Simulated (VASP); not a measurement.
# Gap of Bi2Se3 (Paraguanajuatite), level by level, part 3 of 5

Wanted: bands and gap of Bi2Se3 (Paraguanajuatite) from one functional after another. LASPH is on for some levels and off for others; the table marks which. The start is a cell from a database of measured crystal structures.

VASP 6.6.1, plane waves and PAW; the level of theory is named at each step.

Still holding for the runs below: Spin-orbit coupling is off here; with elements this heavy it splits and shifts levels by tenths of an eV or more.

So far, least gap on mesh and path (eV): step 2 (bands, level LDA) 0.104; step 3 (bands, level PBEsol) 0.149; step 4 (bands, level PBE) 0.226.

### 5. Bands with r2SCAN

This step: r2SCAN; plane waves and PAW (Bi_d, Se) (VASP 6.6.1).

r2SCAN adds the kinetic-energy density, costs more than a GGA and is run with LASPH.

Contents of INCAR:

```
SYSTEM = Bi2Se3
PREC = Accurate
ENCUT = 400
EDIFF = 1E-06
NELM = 100
ISMEAR = 0
SIGMA = 0.02
LREAL = .FALSE.
ALGO = Normal
METAGGA = R2SCAN
LASPH = .TRUE.
NBANDS = 39
LORBIT = 11
LWAVE = .FALSE.
LCHARG = .FALSE.
KPAR = 8
```

Contents of POSCAR:

```
Bi2Se3
1.0
    2.0715000000      1.1959810826      9.5453333333
   -2.0715000000      1.1959810826      9.5453333333
    0.0000000000     -2.3919621653      9.5453333333
Bi Se
2 3
Direct
    0.4008000000      0.4008000000      0.4008000000
    0.5992000000      0.5992000000      0.5992000000
    0.0000000000      0.0000000000      0.0000000000
    0.2117000000      0.2117000000      0.2117000000
    0.7883000000      0.7883000000      0.7883000000
```

Contents of KPOINTS:

```
Automatic mesh
0
Gamma
4 4 4
0 0 0
```

Contents of KPOINTS_OPT:

```
Line mode
16
Line-mode
Reciprocal
  0.00000000   0.00000000   0.00000000 GAMMA
  0.50000000   0.00000000   0.00000000 L

  0.50000000   0.00000000   0.00000000 L
  0.50000000   0.17713253  -0.17713253 B1

  0.82286747   0.50000000   0.17713253 B
  0.50000000   0.50000000   0.50000000 Z

  0.50000000   0.50000000   0.50000000 Z
  0.00000000   0.00000000   0.00000000 GAMMA

  0.00000000   0.00000000   0.00000000 GAMMA
  0.33856627   0.00000000  -0.33856627 X

  0.66143373   0.33856627   0.00000000 Q
  0.50000000   0.50000000   0.00000000 F

  0.50000000   0.50000000   0.00000000 F
  0.66143373   0.66143373   0.17713253 P1

  0.66143373   0.66143373   0.17713253 P1
  0.50000000   0.50000000   0.50000000 Z

  0.50000000   0.00000000   0.00000000 L
  0.82286747   0.33856627   0.33856627 P
```

Potentials, in the order of the species: Bi_d and Se (PBE family, release 64).

Started as:

```sh
mpirun -np 8 vasp_std
```

The log of the run:

```text
[banner, memory and clock lines left out]
running    8 mpi-ranks, on    1 nodes
[...]
[... a notice as in an earlier step ...]

 [... a notice as in an earlier step ...]

 LDA part: xc-table for (None), standard interpolation
 POSCAR, INCAR and KPOINTS ok, starting setup
[...]
entering main loop
       N       E                     dE             d eps       ncg     rms          rms(c)
DAV:   1     0.289235524569E+03    0.28924E+03   -0.19561E+04  1014   0.108E+03
DAV:   2    -0.121410474010E+03   -0.41065E+03   -0.38607E+03  1069   0.322E+02
DAV:   3    -0.170904400369E+03   -0.49494E+02   -0.47943E+02  1206   0.125E+02
DAV:   4    -0.172985344182E+03   -0.20809E+01   -0.20678E+01  1228   0.280E+01
[...]
DAV:  12    -0.162032788839E+03   -0.37016E-04   -0.66860E-05  1398   0.408E-02    0.169E-02
DAV:  13    -0.162032791439E+03   -0.26001E-05   -0.13130E-05  1250   0.291E-02    0.388E-03
DAV:  14    -0.162032791708E+03   -0.26863E-06   -0.63100E-07   759   0.564E-03
   1 F= -.16203279E+03 E0= -.16203279E+03  d E =-.459181E-15
 Start KPOINTS_OPT (optional k-point list driver)
k-point batch [1-13\144]
       N       E                     dE             ncg
DAV:   1     0.778648719214E+03   -0.51349E+04     1014
DAV:   2    -0.463351772658E+04   -0.54122E+04     1037
DAV:   3    -0.530935910183E+04   -0.67584E+03     1231
DAV:   4    -0.533743654877E+04   -0.28077E+02     1212
DAV:   5    -0.533849931736E+04   -0.10628E+01     1399
DAV:   6    -0.533851733942E+04   -0.18022E-01     1372
DAV:   7    -0.533851777371E+04   -0.43429E-03     1436
DAV:   8    -0.533851778062E+04   -0.69085E-05     1332
DAV:   9    -0.533851778075E+04   -0.13468E-06      711
[...]
k-point batch [144-144\144]
       N       E                     dE             ncg
DAV:   1     0.151356833932E+05   -0.12596E+04       78
DAV:   2     0.147294899801E+05   -0.40619E+03       78
DAV:   3     0.146818484906E+05   -0.47641E+02      100
DAV:   4     0.146799619169E+05   -0.18866E+01      100
DAV:   5     0.146799153495E+05   -0.46567E-01      116
DAV:   6     0.146799144276E+05   -0.92196E-03      108
DAV:   7     0.146799144104E+05   -0.17189E-04      116
DAV:   8     0.146799144099E+05   -0.49790E-06      100
```

The job ended after 6.7 min (8 MPI ranks of Intel Xeon 6975P-C (Granite Rapids), shared host; peak memory 4.8 GiB).

OUTCAR, selected parts (step 5):

```text
  Total        1.0953707      1.0953707      1.1525058      0.0000000     -0.0000000      0.0000000
  in kB       12.3685877     12.3685877     13.0137396      0.0000000     -0.0000000      0.0000000
  external PRESSURE =      12.5836383 kB  Pullay stress =       0.0000000 kB

 POSITION                                       TOTAL-FORCE (eV/Angst)
 -----------------------------------------------------------------------------------
      0.00000     -0.00000     11.47731         0.000000      0.000000     -0.059303
      0.00000     -0.00000     17.15869         0.000000     -0.000000      0.059303
      0.00000      0.00000      0.00000         0.000000      0.000000     -0.000000
      0.00000     -0.00000      6.06224         0.000000     -0.000000      0.088809
      0.00000     -0.00000     22.57376         0.000000      0.000000     -0.088809
 -----------------------------------------------------------------------------------
    total drift:                               -0.000000     -0.000000      0.000000

  FREE ENERGIE OF THE ION-ELECTRON SYSTEM (eV)
  ---------------------------------------------------
  free  energy   TOTEN  =      -162.0327917075 eV

  energy  without entropy=     -162.0327917075  energy(sigma->0) =     -162.03279171

[... 2 parts as in an earlier step ...]

[... 1 further part left out ...]
[key lines of the parts left out:]
E-fermi :   4.8991
```

The electronic bands at the labelled points (eV, zero at the valence-band top; v1 is the highest filled band, c1 the lowest empty one):

| point | v4 | v3 | v2 | v1 | c1 | c2 | c3 | c4 |
| --- | --- | --- | --- | --- | --- | --- | --- | --- |
| Γ | -2.02 | -1.34 | -1.34 | 0.00 | 0.49 | 1.54 | 1.54 | 2.36 |
| L | -3.10 | -2.25 | -1.37 | -0.59 | 1.09 | 2.10 | 3.22 | 3.39 |
| B1 | -2.76 | -1.99 | -1.15 | -0.75 | 1.90 | 2.46 | 3.09 | 4.06 |
| jump to B | -2.76 | -1.99 | -1.15 | -0.75 | 1.90 | 2.46 | 3.09 | 4.06 |
| Z | -1.51 | -1.51 | -1.51 | -0.41 | 0.83 | 1.85 | 1.85 | 2.30 |
| Γ | -2.02 | -1.34 | -1.34 | 0.00 | 0.49 | 1.54 | 1.54 | 2.36 |
| X | -3.11 | -1.86 | -1.29 | -0.75 | 1.91 | 2.75 | 2.82 | 4.30 |
| jump to Q | -3.11 | -1.86 | -1.29 | -0.75 | 1.91 | 2.75 | 2.82 | 4.30 |
| F | -1.96 | -1.93 | -1.77 | -1.05 | 1.57 | 2.16 | 2.77 | 3.26 |
| P1 | -2.48 | -1.65 | -1.50 | -1.13 | 1.53 | 2.25 | 2.53 | 3.24 |
| Z | -1.51 | -1.51 | -1.51 | -0.41 | 0.83 | 1.85 | 1.85 | 2.30 |
| jump to L | -3.10 | -2.25 | -1.37 | -0.59 | 1.09 | 2.10 | 3.22 | 3.39 |
| P | -2.48 | -1.65 | -1.50 | -1.13 | 1.53 | 2.25 | 2.53 | 3.24 |

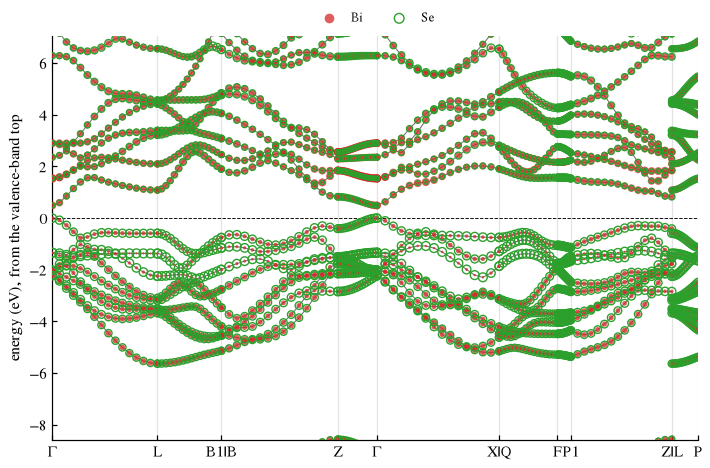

Electronic bands along the path; dots are coloured as in the legend, and their area grows with the weight.

The gap is 0.49 eV, direct at Γ. Against LDA that is +0.39 eV; this run took 3.1 times the core time.

### 6. Bands with TB-mBJ

This step: TB-mBJ; plane waves and PAW (Bi_d, Se) (VASP 6.6.1).

TB-mBJ is a local potential fitted to gaps: it costs far less than a hybrid but gives no energy.

Changes to INCAR since step 5:

```diff
@@ -4,3 +4,3 @@
 EDIFF = 1E-06
-NELM = 100
+NELM = 150
 ISMEAR = 0
@@ -9,3 +9,3 @@
 ALGO = Normal
-METAGGA = R2SCAN
+METAGGA = MBJ
 LASPH = .TRUE.
```

POSCAR is that of step 5.

KPOINTS is that of step 5.

KPOINTS_OPT is that of step 5.

Started as:

```sh
mpirun -np 8 vasp_std
```

The log of the run:

```text
[... set-up lines as in an earlier step ...]
 entering main loop
       N       E                     dE             d eps       ncg     rms          rms(c)
DAV:   1     0.319962837016E+04    0.31996E+04   -0.19174E+04  1014   0.106E+03
DAV:   2     0.280388921820E+04   -0.39574E+03   -0.37243E+03  1069   0.313E+02
DAV:   3     0.275709529011E+04   -0.46794E+02   -0.45315E+02  1213   0.120E+02
DAV:   4     0.275509878309E+04   -0.19965E+01   -0.19835E+01  1260   0.269E+01
[...]
DAV:  42     0.275901756456E+04    0.39751E-03   -0.17874E-07   785   0.376E-03    0.252E-02
DAV:  43     0.275901790904E+04    0.34448E-03   -0.23321E-07   627   0.216E-03    0.230E-02
DAV:  44     0.275901790823E+04   -0.80681E-06   -0.49288E-07   890   0.712E-03
   1 F= 0.27590179E+04 E0= 0.27590179E+04  d E =-.121288E-30
 Start KPOINTS_OPT (optional k-point list driver)
k-point batch [1-13\144]
       N       E                     dE             ncg
DAV:   1     0.937685420734E+03   -0.49758E+04     1014
DAV:   2    -0.431879024522E+04   -0.52565E+04     1037
DAV:   3    -0.498485072505E+04   -0.66606E+03     1240
DAV:   4    -0.501461568107E+04   -0.29765E+02     1284
DAV:   5    -0.501601635720E+04   -0.14007E+01     1633
DAV:   6    -0.501603336115E+04   -0.17004E-01     1501
DAV:   7    -0.501603365079E+04   -0.28964E-03     1537
DAV:   8    -0.501603366739E+04   -0.16602E-04     1501
DAV:   9    -0.501603366782E+04   -0.42853E-06      841
[...]
k-point batch [144-144\144]
       N       E                     dE             ncg
DAV:   1     0.151493975300E+05   -0.12458E+04       78
DAV:   2     0.147552901727E+05   -0.39411E+03       78
DAV:   3     0.147079911251E+05   -0.47299E+02      101
DAV:   4     0.147059714680E+05   -0.20197E+01      108
DAV:   5     0.147058963269E+05   -0.75141E-01      124
DAV:   6     0.147058955911E+05   -0.73584E-03      117
DAV:   7     0.147058955732E+05   -0.17826E-04      124
DAV:   8     0.147058955725E+05   -0.73852E-06       93
```

Wall time 3.7 min (8 MPI ranks); peak memory 4.8 GiB.

Parts of OUTCAR (step 6):

```text
  Total     -102.4877348   -102.4877348   -100.8296650      0.0000000      0.0000000      0.0000000
  in kB    -1157.2598332  -1157.2598332  -1138.5374209      0.0000000      0.0000000      0.0000000
  external PRESSURE =   -1151.0190291 kB  Pullay stress =       0.0000000 kB

 POSITION                                       TOTAL-FORCE (eV/Angst)
 -----------------------------------------------------------------------------------
      0.00000     -0.00000     11.47731         0.000000     -0.000000      0.115812
      0.00000     -0.00000     17.15869         0.000000      0.000000     -0.115812
      0.00000      0.00000      0.00000         0.000000     -0.000000      0.000000
      0.00000     -0.00000      6.06224         0.000000     -0.000000      0.256440
      0.00000     -0.00000     22.57376         0.000000      0.000000     -0.256440
 -----------------------------------------------------------------------------------
    total drift:                               -0.000000     -0.000000      0.000000

  FREE ENERGIE OF THE ION-ELECTRON SYSTEM (eV)
  ---------------------------------------------------
  free  energy   TOTEN  =      2759.0179082347 eV

  energy  without entropy=     2759.0179082347  energy(sigma->0) =     2759.01790823

[... 2 parts as in an earlier step ...]

[... 1 further part left out ...]
[key lines of the parts left out:]
E-fermi :   5.2472
```

This functional is a potential without an energy, so its energies, forces and stress mean nothing and are not read.

Electronic bands along the path, in eV, zero at the valence-band top; v1 is the highest filled band, c1 the lowest empty one:

| point | v4 | v3 | v2 | v1 | c1 | c2 | c3 | c4 |
| --- | --- | --- | --- | --- | --- | --- | --- | --- |
| Γ | -2.00 | -1.38 | -1.38 | 0.00 | 0.85 | 1.61 | 1.61 | 2.52 |
| L | -2.89 | -2.12 | -1.40 | -0.56 | 1.29 | 2.13 | 3.35 | 3.35 |
| B1 | -2.61 | -1.91 | -1.13 | -0.74 | 1.98 | 2.50 | 3.06 | 4.02 |
| jump to B | -2.61 | -1.91 | -1.13 | -0.74 | 1.98 | 2.50 | 3.06 | 4.02 |
| Z | -1.53 | -1.53 | -1.36 | -0.35 | 1.08 | 1.89 | 1.89 | 2.48 |
| Γ | -2.00 | -1.38 | -1.38 | 0.00 | 0.85 | 1.61 | 1.61 | 2.52 |
| X | -2.90 | -1.80 | -1.23 | -0.75 | 1.99 | 2.76 | 2.82 | 4.23 |
| jump to Q | -2.90 | -1.80 | -1.23 | -0.75 | 1.99 | 2.76 | 2.82 | 4.23 |
| F | -1.88 | -1.77 | -1.75 | -1.00 | 1.70 | 2.26 | 2.74 | 3.31 |
| P1 | -2.32 | -1.64 | -1.45 | -1.02 | 1.66 | 2.33 | 2.52 | 3.33 |
| Z | -1.53 | -1.53 | -1.36 | -0.35 | 1.08 | 1.89 | 1.89 | 2.48 |
| jump to L | -2.89 | -2.12 | -1.40 | -0.56 | 1.29 | 2.13 | 3.35 | 3.35 |
| P | -2.32 | -1.64 | -1.45 | -1.02 | 1.66 | 2.33 | 2.52 | 3.33 |

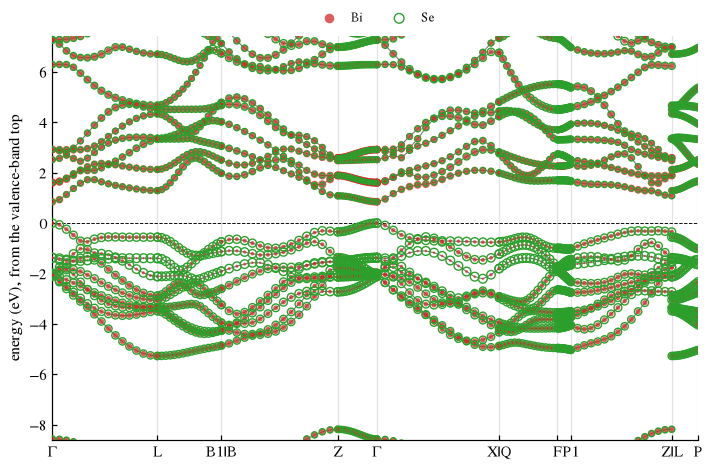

Electronic bands along the path; dots are coloured as in the legend, and their area grows with the weight.

The gap is 0.85 eV, direct at Γ. Against LDA that is +0.74 eV; this run took 1.7 times the core time.

### 7. Bands with TPSS

This step: TPSS; plane waves and PAW (Bi_d, Se) (VASP 6.6.1).

TPSS is an older meta-GGA.

Changes to INCAR since step 6:

```diff
@@ -4,3 +4,3 @@
 EDIFF = 1E-06
-NELM = 150
+NELM = 100
 ISMEAR = 0
@@ -9,3 +9,3 @@
 ALGO = Normal
-METAGGA = MBJ
+METAGGA = TPSS
 LASPH = .TRUE.
```

POSCAR is that of step 6.

KPOINTS is that of step 6.

KPOINTS_OPT is that of step 6.

Started as:

```sh
mpirun -np 8 vasp_std
```

The log of the run:

```text
[... set-up lines as in an earlier step ...]
 entering main loop
       N       E                     dE             d eps       ncg     rms          rms(c)
DAV:   1     0.392702334290E+03    0.39270E+03   -0.19177E+04  1014   0.106E+03
DAV:   2    -0.830030750511E+00   -0.39353E+03   -0.37062E+03  1069   0.315E+02
DAV:   3    -0.468903935816E+02   -0.46060E+02   -0.44515E+02  1229   0.120E+02
DAV:   4    -0.487315859622E+02   -0.18412E+01   -0.18265E+01  1220   0.258E+01
[...]
DAV:  15    -0.430995336866E+02   -0.47223E-05   -0.69463E-06  1010   0.151E-02    0.364E-03
DAV:  16    -0.430995354437E+02   -0.17572E-05   -0.10812E-06   962   0.637E-03    0.341E-03
DAV:  17    -0.430995349810E+02    0.46271E-06   -0.40160E-07   769   0.498E-03
   1 F= -.43099535E+02 E0= -.43099535E+02  d E =-.368236E-21
 Start KPOINTS_OPT (optional k-point list driver)
k-point batch [1-13\144]
       N       E                     dE             ncg
DAV:   1     0.899720821446E+03   -0.50138E+04     1014
DAV:   2    -0.436608858840E+04   -0.52658E+04     1036
DAV:   3    -0.501811322058E+04   -0.65202E+03     1247
DAV:   4    -0.504517669577E+04   -0.27063E+02     1212
DAV:   5    -0.504614103348E+04   -0.96434E+00     1382
DAV:   6    -0.504615645995E+04   -0.15426E-01     1388
DAV:   7    -0.504615678687E+04   -0.32692E-03     1404
DAV:   8    -0.504615679166E+04   -0.47893E-05     1340
DAV:   9    -0.504615679175E+04   -0.89471E-07      733
[...]
k-point batch [144-144\144]
       N       E                     dE             ncg
DAV:   1     0.151458835842E+05   -0.12494E+04       78
DAV:   2     0.147502693317E+05   -0.39561E+03       78
DAV:   3     0.147043130655E+05   -0.45956E+02      100
DAV:   4     0.147025010756E+05   -0.18120E+01      100
DAV:   5     0.147024592298E+05   -0.41846E-01      116
DAV:   6     0.147024585423E+05   -0.68746E-03      108
DAV:   7     0.147024585305E+05   -0.11809E-04      116
DAV:   8     0.147024585302E+05   -0.29911E-06       92
```

Run time: 7.1 min. Hardware: 8 MPI ranks; peak memory 4.8 GiB.

OUTCAR, selected parts (step 7):

```text
  Total        1.6895142      1.6895142      1.7346973      0.0000000     -0.0000000      0.0000000
  in kB       19.0774723     19.0774723     19.5876656      0.0000000     -0.0000000      0.0000000
  external PRESSURE =      19.2475367 kB  Pullay stress =       0.0000000 kB

 POSITION                                       TOTAL-FORCE (eV/Angst)
 -----------------------------------------------------------------------------------
      0.00000     -0.00000     11.47731         0.000000      0.000000     -0.183930
      0.00000     -0.00000     17.15869         0.000000     -0.000000      0.183930
      0.00000      0.00000      0.00000         0.000000      0.000000     -0.000000
      0.00000     -0.00000      6.06224         0.000000      0.000000     -0.161174
      0.00000     -0.00000     22.57376         0.000000     -0.000000      0.161174
 -----------------------------------------------------------------------------------
    total drift:                               -0.000000     -0.000000      0.000000

  FREE ENERGIE OF THE ION-ELECTRON SYSTEM (eV)
  ---------------------------------------------------
  free  energy   TOTEN  =       -43.0995349810 eV

  energy  without entropy=      -43.0995349810  energy(sigma->0) =      -43.09953498

[... 2 parts as in an earlier step ...]

[... 1 further part left out ...]
[key lines of the parts left out:]
E-fermi :   5.0140
```

The electronic bands at the labelled points (eV, zero at the valence-band top; v1 is the highest filled band, c1 the lowest empty one):

| point | v4 | v3 | v2 | v1 | c1 | c2 | c3 | c4 |
| --- | --- | --- | --- | --- | --- | --- | --- | --- |
| Γ | -1.87 | -1.23 | -1.23 | 0.00 | 0.27 | 1.49 | 1.49 | 2.17 |
| L | -3.01 | -2.18 | -1.26 | -0.57 | 0.90 | 2.02 | 3.01 | 3.24 |
| B1 | -2.65 | -1.91 | -1.09 | -0.71 | 1.73 | 2.33 | 2.94 | 3.88 |
| jump to B | -2.65 | -1.91 | -1.09 | -0.71 | 1.73 | 2.33 | 2.94 | 3.88 |
| Z | -1.55 | -1.40 | -1.40 | -0.41 | 0.65 | 1.79 | 1.79 | 2.12 |
| Γ | -1.87 | -1.23 | -1.23 | 0.00 | 0.27 | 1.49 | 1.49 | 2.17 |
| X | -3.01 | -1.77 | -1.24 | -0.70 | 1.74 | 2.60 | 2.70 | 4.13 |
| jump to Q | -3.01 | -1.77 | -1.24 | -0.70 | 1.74 | 2.60 | 2.70 | 4.13 |
| F | -1.91 | -1.88 | -1.67 | -1.03 | 1.38 | 2.04 | 2.68 | 3.07 |
| P1 | -2.41 | -1.54 | -1.41 | -1.16 | 1.35 | 2.13 | 2.45 | 3.03 |
| Z | -1.55 | -1.40 | -1.40 | -0.41 | 0.65 | 1.79 | 1.79 | 2.12 |
| jump to L | -3.01 | -2.18 | -1.26 | -0.57 | 0.90 | 2.02 | 3.01 | 3.24 |
| P | -2.41 | -1.54 | -1.41 | -1.16 | 1.35 | 2.13 | 2.45 | 3.03 |

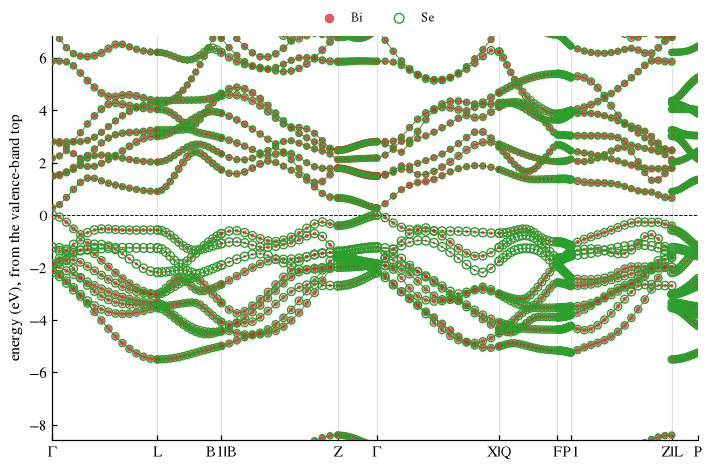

Electronic bands along the path; dots are coloured as in the legend, and their area grows with the weight.

The gap is 0.27 eV, direct at Γ. Against LDA that is +0.17 eV; this run took 3.3 times the core time.

(Part 3 of 5 ends here.)

[Lines on the potential files, build, host, timing and source positions are cut from VASP's logs without a mark.]

[Logs are printed without paths, hosts, clocks, repeated set-up lines and the standing remarks that a program may print on its own settings, such as how far it seeks lower states.]

[Hosts, paths, dates, database ids (printed as entryN), source tags and the programs' standing remarks are cut or masked in the printed files.]

[A measured line is paired with the nearest computed mode of its activity, which favours agreement.]

[In band tables of VASP the shares of atoms and orbitals are scaled to a sum of 1 inside the atoms' spheres.]
